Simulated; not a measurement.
# Density of states and valence spectrum of NaScSe₂

NaScSe₂, trigonal, space group R3̄m (No. 166), a = 3.919 Å and c = 20.708 Å. A PBE calculation by the program (a plane-wave cutoff of 420 eV and 8 × 8 × 8 k-points); the density of states was taken on 14 × 14 × 14 k-points. Each shell's density of states is weighted with its atomic cross section and its angular factor (linearly polarised light, analyser at 0°) and broadened (Gaussian of 0.1 eV, Lorentzian of 0.1 eV growing by 0.05 eV per eV of depth).

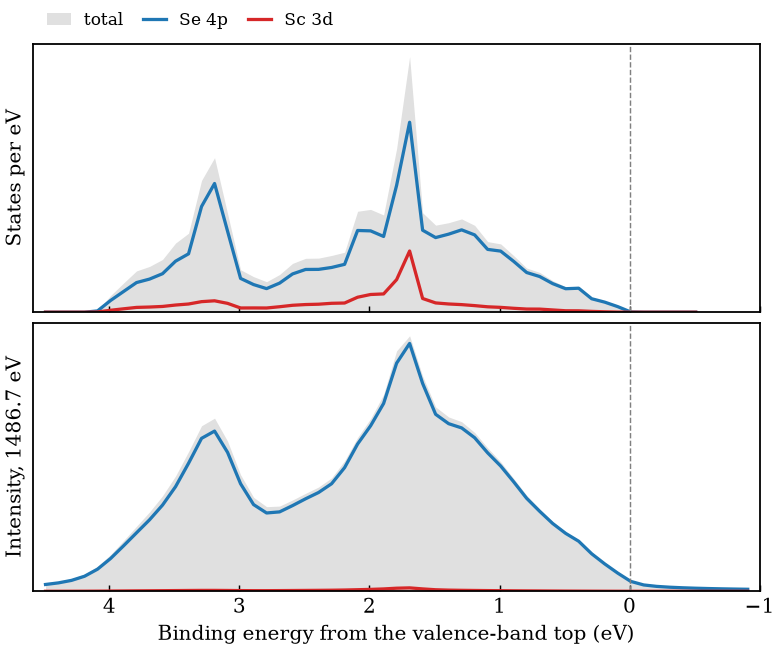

Of the filled states in the plot 81 % are Se 4p, but they give 96 % of the intensity that these states yield at 1486.7 eV, since their cross section per electron is the larger one. In the plot the spectrum peaks at 1.7 eV (Se 4p, 97 %) and 3.2 eV (Se 4p, 94 %). Another strong line lies outside the plot: Se 4s at 11.7 eV.

Kohn–Sham levels stand in for ionisation energies here, which is an approximation.

The run (SCF, bands and DOS, PBE, NaScSe2, 4 atoms, k-mesh 8×8×8, cutoff 420 eV, dense mesh 14×14×14) took 30 s on 2 threads of Arm Neoverse V1, shared host.
